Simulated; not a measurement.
# Heat capacity of diamond from its phonons

Diamond (C), cubic, space group Fd3̄m (No. 227), with a = 3.531 Å. The phonons behind the curve were computed with LDA by finite displacements in a 4 × 4 × 4 supercell, at the computed lattice constants.

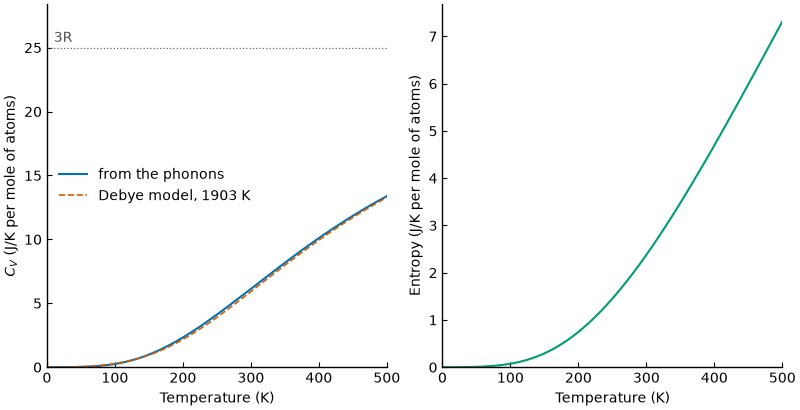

At 300 K the heat capacity is 6.1 J/K per mole of atoms, 25 % of the classical 3R = 24.9. It passes half of the classical value at 470 K. The highest phonon frequency is 1343 cm⁻¹, which corresponds to 1932 K: far below that temperature the stiffest modes are hardly excited. The dashed line is a Debye model with 1903 K, taken from the second moment of the spectrum. It departs most near 281 K, where it is 0.2 J/K lower than the sum over the computed modes. The vibrational entropy at 300 K is 2.4 J/K per mole of atoms. The calculation is harmonic and at constant volume, so a measured heat capacity at constant pressure lies somewhat higher at high temperature.

The run (finite-displacement phonons and thermal conductivity, LDA, C, 2 atoms in the unit cell, k-mesh 12×12×12, cutoff 420 eV, supercell 4×4×4, third-order supercell 4×4×4, dense mesh 29×29×29) took 1.7 min on 1 × NVIDIA GB200 with 18 threads of Arm Neoverse V2, shared host.
